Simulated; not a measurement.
## Charge state +2 of V_C (site 1) in SiC (P6_3mc)

Aim: the structure, spin and electronic states of V_C (site 1) in SiC (P6_3mc) with charge +2. The model is a cell of 108 host atoms with 1 C taken out.

Program: an electronic-structure code. Level of theory: plane-wave PAW DFT, r2SCAN and HSE06; relaxation and single points of a defect supercell at fixed charge in a uniform background. Results are calculated unless marked as measured.

## Step 1: Starting point

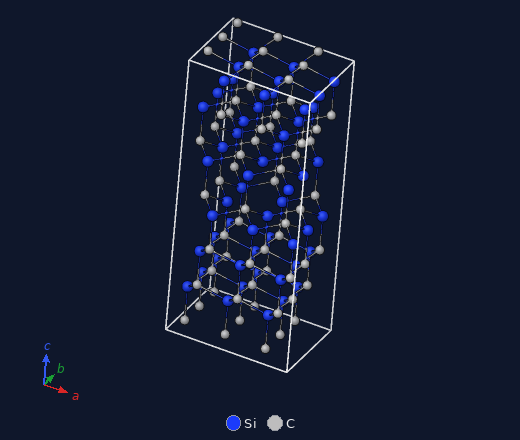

The cell as given, slightly off an axis (silicon blue, carbon light grey). Bonds to atoms that aren't drawn are left out. Some periodic images of atoms are drawn too.

The cell holds 107 atoms: 54 Si and 53 C. Its edges and angles: a = 9.236 Å, b = 9.236 Å, c = 15.108 Å, α = 90.0°, β = 90.0°, γ = 120.0°. It derives from SiC (space group P6_3mc). Nearest the centre at fractional (0.556, 0.444, 0.542): Si88 at 1.89 Å, Si100 at 1.89 Å, Si53 at 1.89 Å, Si51 at 1.89 Å, C47 at 3.08 Å, C94 at 3.08 Å, C106 at 3.08 Å, C11 at 3.08 Å. The cell carries charge +2.

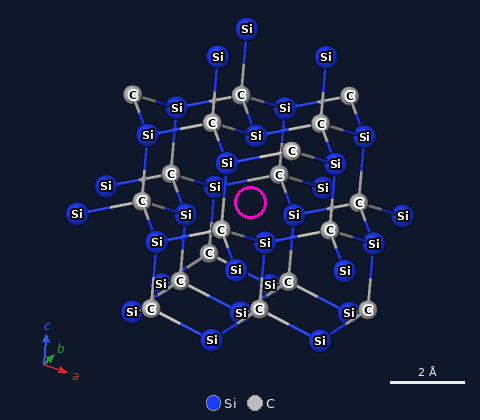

The atoms within 5 Å of the centre. A ring marks the centre wherever it is empty.

Known beforehand: the electronic dielectric constant, (7.09, 7.09, 7.35), and the static one, (10.43, 10.43, 10.95), computed on the host (DFPT, PBEsol, on the r2SCAN cell), and a cell off the functional's own equilibrium shifts the ionic part.

The cell's shortest repeat is 9.2 Å.

## Step 2: Relaxation, r2SCAN

Random displacements of about 0.05 Å break the site symmetry at the start, so that the relaxation can reach a distorted minimum if there is one. Forces are taken at one point at (¼, ¼, ¼). The cell holds 2 electrons fewer than the neutral one, with a uniform background that keeps it neutral on the whole.

Contents of qp2.relax/input.yaml:

```yaml
crystal:
  lattice:
    - [3.07866498, 0.0, 0.0]
    - [-1.53933249, 2.66620208, 0.0]
    - [0.0, 0.0, 15.1078644]
  atoms:
    - { symbol: Si, position: [0.333333, 0.666667, 0.832985] }
    - { symbol: Si, position: [0.666667, 0.333333, 0.332985] }
    - { symbol: Si, position: [0.666667, 0.333333, 0.666501] }
    - { symbol: Si, position: [0.333333, 0.666667, 0.166501] }
    - { symbol: Si, position: [0.0, 0.0, 0.499722] }
    - { symbol: Si, position: [0.0, 0.0, 0.999722] }
    - { symbol: C, position: [0.0, 0.0, 0.874367] }
    - { symbol: C, position: [0.0, 0.0, 0.374367] }
    - { symbol: C, position: [0.333333, 0.666667, 0.707997] }
    - { symbol: C, position: [0.666667, 0.333333, 0.207997] }
    - { symbol: C, position: [0.666667, 0.333333, 0.541528] }
    - { symbol: C, position: [0.333333, 0.666667, 0.041528] }
  supercell: [3, 3, 1]
  defects: [{ vacancy: 58 }]
total_charge: 2
basis:
  ecutwfc: 500
  xc_grid: 2
hamiltonian:
  xc: r2scan
  pseudopotentials: { kind: paw, paw: { folder: soft_1 } }
kpoints:
  mp_grid: { grid: [1, 1, 1], shift: [0.25, 0.25, 0.25] }
scf:
  occupations: { method: fixed }
  max_iter: 80
output:
  forces: true
  charged_corrections:
    epsilon: [7.09, 7.09, 7.35]
    static_epsilon: [10.43, 10.43, 10.95]
    defect_position: [0.555556, 0.444444, 0.541529]
relax:
  f_tol: 0.02
  max_steps: 60
  random_displacement: { amplitude: 0.05, seed: 7306 }
checkpoint:
  write: "../qp2.relax.run"
  compress: false
  write_wavefunctions: true
  write_every: 100000
```

Launch:

```
$ dft run input.yaml --threads 8 --pin off --max-ram 18841MiB --backend cpu --events-out ev --progress --plain --runs-dir out
```

Numbers of over 12 decimals in the logs are rounded to 6 here.

What it wrote:

```text
[... repeated set-up lines and file paths are left out, and long positions are rounded to six places ...]
Engine: dft, aarch64-unknown-linux-gnu
Pseudopotentials: kind: paw
Pseudopotential: Si, paw, valence charge 4, recommended cutoff 500 eV (meta_gga), soft_1/Si.paw
Pseudopotential: C, paw, valence charge 4, recommended cutoff 500 eV (meta_gga), soft_1/C.paw
Functional definition: r2SCAN
  parameter k0 = 0.174
  parameter k1 = 0.065
  parameter a1 = 4.9479
  exchange = r2scan_x(k0 = k0, k1 = k1, a1 = a1)
  correlation = r2scan_c
Crystal: 107 atoms, lattice volume = 1116.095 Å³
Basis set: ecut = 500 eV, 28399 PW (Γ), exchange–correlation on 144×144×240 points (8 copies of the dense FFT grid, shifted against one another)
Bands: 320, of which v1, the nominal top of the filled ones, is band 213 counted from 1 (212 counted from 0)
Symmetry: 1 space group operations
k-points: 1
Non-local potential: Si, projectors of the file, l = 0: 2, l = 1: 2, l = 2: 1
Non-local potential: C, projectors of the file, l = 0: 2, l = 1: 2, l = 2: 1
PAW form: soft (Blöchl's): semilocal exchange-correlation on the pseudo side does not see the compensation charge
PAW frozen core: Si, regenerated for the run's functional (the file was generated under x = pbe(κ = 0.804, μ = 0.219515), c = pbe(β = 0.066725))
PAW frozen core: C, regenerated for the run's functional (the file was generated under x = pbe(κ = 0.804, μ = 0.219515), c = pbe(β = 0.066725))
PAW one-centre angular grid: Si, 302 points (default); XC on 160 Gauss nodes
PAW one-centre angular grid: C, 302 points (default); XC on 219 of its mesh's 2255 points in the sphere
Initial density: superposition of atomic densities (chi_scale 0.1, normalization cell, long waves kept (reshape's long-wave potential 0.13 eV rms))
Initial wavefunctions: pseudopotential atomic-orbital guess
Functional: x = r2scan, c = r2scan; τ floored in thin density (d = 2e-4 eV/Å³)
SCF iter   1: F=—  HF=-47959.265364 eV  |F-HF|=—  |Δ(HF+E_count)|=         —  Δρ=1.34e-1  dr2=2.56e2  dr2_τ=2.75e1  ethr=3.10e-3  ⟨swp⟩=5.0  Hψ=1102  notcnv=0  defer=104
preconditioner: auto → Resta (q_TF=auto, 2.324 Å⁻¹)  ε∞=3.9  [insulator: Δε(μ)=3.273 eV  Ē_g=13.580 eV  n_scr=244 (ndim 8)  ℏωp=22.9 eV  f_vac=0.000  ε∞_Penn≈3.9]
SCF iter   2: F=—  HF=-47894.920582 eV  |F-HF|=—  |Δ(HF+E_count)|=    6.43e1  Δρ=4.86e-2  dr2=2.48e1  dr2_τ=2.97e0  ethr=3.10e-3  ⟨swp⟩=4.0  Hψ=671  notcnv=0  defer=104
SCF iter   3: F=—  HF=-47896.533435 eV  |F-HF|=—  |Δ(HF+E_count)|=    1.61e0  Δρ=1.88e-2  dr2=2.60e0  dr2_τ=8.40e-2  ethr=3.10e-3  ⟨swp⟩=3.0  Hψ=500  notcnv=0  defer=104
SCF iter   4: F=—  HF=-47897.070884 eV  |F-HF|=—  |Δ(HF+E_count)|=   5.37e-1  Δρ=1.77e-3  dr2=5.20e-2  dr2_τ=3.04e-3  ethr=6.10e-4  ⟨swp⟩=3.0  Hψ=436  notcnv=0  defer=105
SCF iter   5: F=—  HF=-47897.070640 eV  |F-HF|=—  |Δ(HF+E_count)|=   2.43e-4  Δρ=5.34e-4  dr2=6.32e-3  dr2_τ=2.00e-4  ethr=1.22e-5  ⟨swp⟩=3.0  Hψ=385  notcnv=0  defer=105
SCF iter   6: F=—  HF=-47897.070517 eV  |F-HF|=—  |Δ(HF+E_count)|=   1.24e-4  Δρ=1.57e-4  dr2=2.65e-4  dr2_τ=1.83e-5  ethr=1.48e-6  ⟨swp⟩=3.0  Hψ=495  notcnv=0  defer=105
SCF iter   7: F=—  HF=-47897.070608 eV  |F-HF|=—  |Δ(HF+E_count)|=   9.12e-5  Δρ=4.79e-5  dr2=4.31e-5  dr2_τ=2.52e-6  ethr=6.23e-8  ⟨swp⟩=2.0  Hψ=422  notcnv=0  defer=105
SCF iter   8: F=-47897.070607 eV  HF=-47897.070608 eV  |F-HF|=3.07e-7  |Δ(HF+E_count)|=   1.39e-7  Δρ=1.07e-5  dr2=1.43e-6  dr2_τ=1.33e-7  ethr=2.35e-9  ⟨swp⟩=4.0  Hψ=910  notcnv=0
SCF 1 converged in 8 iterations: F = -47897.070607 eV  dr2 = 1.43e-6
  greatest PAW one-centre occupation: 0.668 electrons in one spin orbital (limit 2), on the C atom at site 55 (counted from 0), in its partial waves of l = 0
relax step   1: F+E_penalty+E_count = -47897.07060741 eV  Δ(F+E_penalty+E_count) = +0.000e0 eV  max|allowed force component| = 2.279e0 eV/Å  Δτ_max = 0.0000 Å  (8 SCF iters, dr2 threshold 1.00e-5 eV, accepted)
[... the SCF cycles and remarks between the steps are left out from here to the last step ...]
relax step   2: F+E_penalty+E_count = -47900.08521429 eV  Δ(F+E_penalty+E_count) = -3.015e0 eV  max|allowed force component| = 1.366e0 eV/Å  Δτ_max = 0.1789 Å  (6 SCF iters, dr2 threshold 1.00e-4 eV, accepted)
relax step   3: F+E_penalty+E_count = -47901.11256406 eV  Δ(F+E_penalty+E_count) = -1.027e0 eV  max|allowed force component| = 1.213e-1 eV/Å  Δτ_max = 0.0683 Å  (6 SCF iters, dr2 threshold 1.00e-4 eV, accepted)
relax step   4: F+E_penalty+E_count = -47901.11018543 eV  Δ(F+E_penalty+E_count) = +2.379e-3 eV  max|allowed force component| = 1.351e-1 eV/Å  Δτ_max = 0.0203 Å  (5 SCF iters, dr2 threshold 9.20e-7 eV, rejected (line search))
SCF iter   1: F=—  HF=-47901.117806 eV  |F-HF|=—  |Δ(HF+E_count)|=         —  Δρ=4.42e-4  dr2=3.49e-3  dr2_τ=6.68e-4  ethr=9.47e-6  ⟨swp⟩=5.0  Hψ=612  notcnv=0  defer=105
SCF iter   2: F=—  HF=-47901.117873 eV  |F-HF|=—  |Δ(HF+E_count)|=   6.67e-5  Δρ=2.66e-4  dr2=7.39e-4  dr2_τ=6.71e-6  ethr=8.19e-7  ⟨swp⟩=3.0  Hψ=505  notcnv=0  defer=105
SCF iter   3: F=—  HF=-47901.117818 eV  |F-HF|=—  |Δ(HF+E_count)|=   5.55e-5  Δρ=5.83e-5  dr2=3.09e-5  dr2_τ=1.80e-6  ethr=1.74e-7  ⟨swp⟩=2.0  Hψ=381  notcnv=0  defer=104
SCF iter   4: F=—  HF=-47901.117388 eV  |F-HF|=—  |Δ(HF+E_count)|=   4.29e-4  Δρ=1.17e-5  dr2=1.67e-6  dr2_τ=1.44e-7  ethr=7.25e-9  ⟨swp⟩=2.0  Hψ=425  notcnv=0  defer=101
SCF iter   5: F=—  HF=-47901.117388 eV  |F-HF|=—  |Δ(HF+E_count)|=   4.05e-7  Δρ=3.21e-6  dr2=1.26e-7  dr2_τ=1.24e-8  ethr=3.92e-10  ⟨swp⟩=2.0  Hψ=434  notcnv=0  defer=101
SCF iter   6: F=-47901.117389 eV  HF=-47901.117389 eV  |F-HF|=1.05e-9  |Δ(HF+E_count)|=   4.46e-8  Δρ=7.45e-7  dr2=5.92e-9  dr2_τ=4.57e-10  ethr=2.35e-11  ⟨swp⟩=4.0  Hψ=910  notcnv=0
SCF 5 converged in 6 iterations: F = -47901.117389 eV  dr2 = 5.92e-9
relax step   5: F+E_penalty+E_count = -47901.11738851 eV  Δ(F+E_penalty+E_count) = -4.824e-3 eV  max|allowed force component| = 1.847e-2 eV/Å  Δτ_max = 0.0099 Å  (6 SCF iters, accepted)
NSCF: frozen V_eff on 1 k-points
the band table was solved once a step of the walk had ended and its energy, with any forces and stress, was formed, with the checks that follow a solve (1704 applications of the Hamiltonian). They found nothing against the state; [...]
iter 1 solved again at ethr=1.39e-12 eV; its pass at ethr=3.10e-3 eV (dr2=5.92e-9 eV) is discarded
SCF iter   1: F=—  HF=-47901.117389 eV  |F-HF|=—  |Δ(HF+E_count)|=         —  Δρ=7.46e-7  dr2=5.94e-9  dr2_τ=4.57e-10  ethr=1.39e-12  ⟨swp⟩=3.0  Hψ=1157  notcnv=0
SCF iter   2: F=-47901.117389 eV  HF=-47901.117389 eV  |F-HF|=1.18e-9  |Δ(HF+E_count)|=   1.62e-9  Δρ=4.16e-7  dr2=1.46e-9  dr2_τ=4.91e-11  ethr=1.39e-12  ⟨swp⟩=3.0  Hψ=640  notcnv=0
SCF 6 converged in 2 iterations: F = -47901.117389 eV  dr2 = 1.46e-9
NSCF: frozen V_eff on 1 k-points
the band table was solved once a step of the walk had ended and its energy, with any forces and stress, was formed, with the checks that follow a solve (1042 applications of the Hamiltonian). They found nothing against the state; [...]
SCF converged after 2 iterations
Free energy (F): -47901.117389 eV
Harris-Foulkes:  -47901.117389 eV  (|F-HF|=1.18e-9)
Internal energy: -47901.117389 eV  (E = F + TS)
E sigma→0 (E₀):  -47901.117389 eV
Fermi energy:    9.048664 eV
--- Per-component energies (eV) ---
  E_band       = 1314.274931
  E_kinetic    = 7078.356530
  E_local      = -5282.898894  (includes V_loc(G=0)·N_el)
  E_nonlocal   = 2350.103126
  E_hartree    = 1817.193756
  E_xc         = -5405.588183
  E_vxc        = -6262.169340  (∫ρ·V_xc dr)
  E_paw        = -33370.357579  (= ΣΔE_a)
  E_vpaw       = -494.492603  (= ΣTr[D̂ρ^β])
  E_aug_tail   = 0.000800  (compensation charges beyond the density's cutoff)
  E_vtau       = 290.987803  (kinetic-family band-sum trace: ∫τ·v_τ [+ j·A + Jᵃ·Aᵃ] dr)
  E_ewald      = -15082.486540
  E_core_change = -5.440403  (= ΣΔE_core)
  E_smearing   = -0.000000  (= −TS)
  E_closure    = -0.000000  (closes the sum)
  E_deformation_potential = 35.943400  (in the stress; not in F)
  Σ components = -47901.117389   (vs F -47901.117389, Δ=0.00e0)
--- Forces (eV/Å), atoms counted from 1 ---
  atom   1  Si     0.00241470    -0.00081486    -0.00436283
  atom   2  Si    -0.00184431    -0.00199194     0.00025941
  [... 8 atoms left out ...]
  atom  11  C     -0.00088382     0.00160463     0.00488292
  [... 11 atoms left out ...]
  atom  23  C      0.00165974    -0.00160749     0.00293046
  [... 23 atoms left out ...]
  atom  47  C     -0.00459292     0.00057318     0.00401234
  [... 3 atoms left out ...]
  atom  51  Si    -0.00074404     0.00358858     0.01785000
  [... 1 atom left out ...]
  atom  53  Si    -0.00342014     0.00357004    -0.00577925
  [... 16 atoms left out ...]
  atom  70  C     -0.00410125     0.00186524     0.00420028
  [... 17 atoms left out ...]
  atom  88  Si    -0.00213523     0.00249796    -0.00525187
  [... 5 atoms left out ...]
  atom  94  C      0.00181387     0.00172471     0.00189624
  [... 5 atoms left out ...]
  atom 100  Si     0.00247557    -0.01203979     0.00052198
  [... 5 atoms left out ...]
  atom 106  C      0.00270363     0.00181247     0.00308111
  [... 1 atom left out ...]
  max |Σ_I F_I| component: 6.65e-2 eV/Å
--- Charged-cell corrections in eV (Makov–Payne, q = +2.000 e, ε = [10.430, 10.430, 10.950]) ---
  F (periodic)     = -47901.117389  (uncorrected; the corrections below are reported, never added to it)
  E_corr1          = +0.666091  (monopole, q²α_M/2ε̄L, of the cell on which ε is isotropic)
  F Makov-Payne    = -47900.451298  (F + E_corr1; no measured alignment; for a localised charge, not one spread in a band: unchecked)
  no potential alignment in this run, which stands beside a crystal: run the host's input off dft write-host-input, and read the two finished runs by dft place-levels (neither reads a slab, a wire or a sheet, whose cell leaves a vacuum)
--- Band table (eV) ---
  k-point 0: bands = ["-6.5269", "-6.1823", "-6.0743", "-6.0031", [... 312 left out ...] "17.9621", "18.0174", "18.0322", "18.0580"]
--- Relaxed structure (5 steps of the walk, 4 accepted, 0 SCFs on fresh bases) ---
  F+E_penalty+E_count = -47901.11738851 eV   max|allowed force component| = 1.847e-2 eV/Å
  atoms:
    - { symbol: Si, position: [0.110883, 0.221921, 0.833608] }
    - { symbol: Si, position: [0.221295, 0.109881, 0.331824] }
    [... 8 atoms left out ...]
    - { symbol: C, position: [0.222806, 0.112146, 0.541716] }
    [... 11 atoms left out ...]
    - { symbol: C, position: [0.224194, 0.446626, 0.542130] }
    [... 23 atoms left out ...]
    - { symbol: C, position: [0.553710, 0.111920, 0.541987] }
    [... 3 atoms left out ...]
    - { symbol: Si, position: [0.555766, 0.444375, 0.676557] }
    [... 1 atom left out ...]
    - { symbol: Si, position: [0.318818, 0.326844, 0.496268] }
    [... 16 atoms left out ...]
    - { symbol: C, position: [0.553795, 0.776297, 0.542105] }
    [... 17 atoms left out ...]
    - { symbol: Si, position: [0.671783, 0.328623, 0.497038] }
    [... 5 atoms left out ...]
    - { symbol: C, position: [0.888501, 0.446724, 0.542005] }
    [... 5 atoms left out ...]
    - { symbol: Si, position: [0.673491, 0.681703, 0.496178] }
    [... 5 atoms left out ...]
    - { symbol: C, position: [0.888160, 0.777575, 0.541714] }
    [... 1 atom left out ...]
```

Wall time 76 s (8 threads of Arm Neoverse V2, shared host); peak memory 3 GiB.

Step by step:

| step | energy less that of the first step (eV) | largest force component (eV/Å) |
| --- | --- | --- |
| 1 | 0.0000 | 2.2787 |
| 2 | -3.0146 | 1.3665 |
| 3 | -4.0420 | 0.1213 |
| 4 | -4.0396 | 0.1351 |
| 5 | -4.0468 | 0.0185 |

Relaxation step 4 was tried and not accepted.

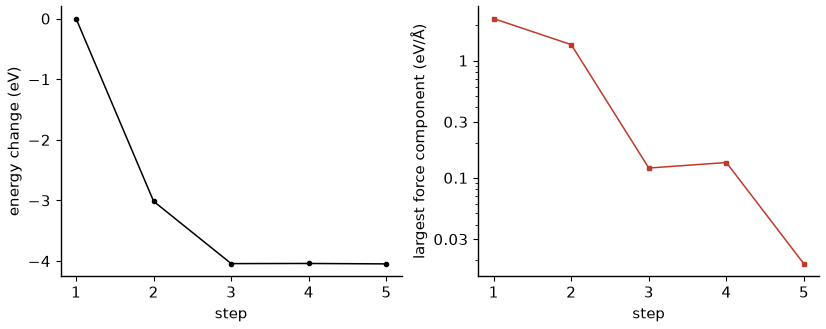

Energy and largest force along the relaxation.

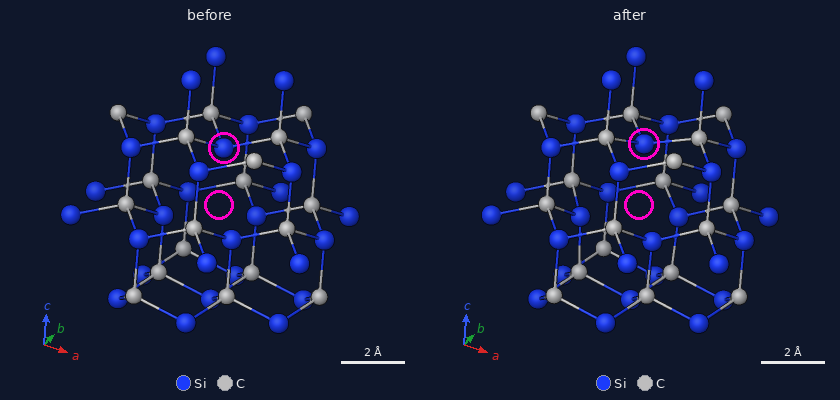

Before and after: the atoms that start within 5 Å of the centre. Si51, which moves most, is ringed if it is among them. A ring with no atom in it marks the empty centre.

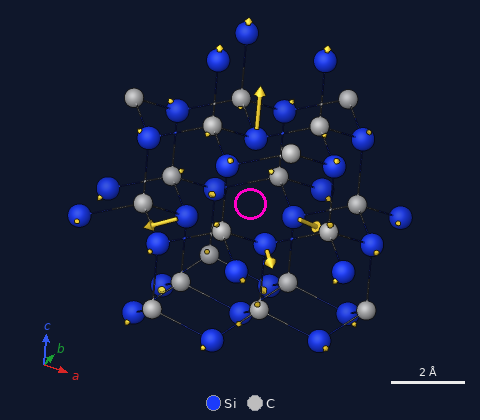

Displacements in the relaxation from the typed sites near the centre, exaggerated, the mean shift taken out; the longest in the cell stands for 0.15 Å. A ring marks the centre wherever it is empty.

The atoms that moved most (Å, from the sites as typed, ahead of the random displacement, the mean shift of all atoms taken out):

```
 atom      dx      dy      dz  length
 Si51   0.005  -0.004   0.154   0.154
Si100  -0.004   0.117  -0.052   0.128
 Si53  -0.102  -0.055  -0.050   0.126
 Si88   0.072  -0.041  -0.039   0.091
 Si49   0.007  -0.004   0.029   0.030
 Si37   0.005  -0.003   0.028   0.029
 Si84   0.005  -0.002   0.027   0.028
 Si61  -0.021   0.006  -0.016   0.027
```

The largest force component ends at 0.0185 eV/Å, within the tolerance of 0.02 eV/Å. The energy fell by 4.05 eV, counted from the randomly displaced start.

Neighbours of the ideal centre at the end:

| atom | distance (Å) |
| --- | --- |
| Si88 | 1.974 |
| Si53 | 2.013 |
| Si100 | 2.018 |
| Si51 | 2.040 |
| C47 | 3.063 |
| C94 | 3.065 |
| C57 | 3.070 |
| C23 | 3.071 |
| C45 | 3.071 |
| C11 | 3.071 |
| C92 | 3.072 |
| C70 | 3.073 |
| C106 | 3.074 |
| C91 | 3.075 |
| C56 | 3.086 |
| C103 | 3.088 |

(Continued in part 2 of 2.)

[Logs are printed without paths, hosts, clocks, repeated set-up lines and the standing remarks that a program may print on its own settings, such as how far it seeks lower states.]

[Hosts, paths, dates, database ids (printed as entryN), source tags and the programs' standing remarks are cut or masked in the printed files.]

[A defect's name tells the site on which it was built; relaxed atoms can leave that site.]

[For some hosts the program warned that the k-mesh of the response run may be too coarse for force constants and the static dielectric constant; such warnings are not shown here.]
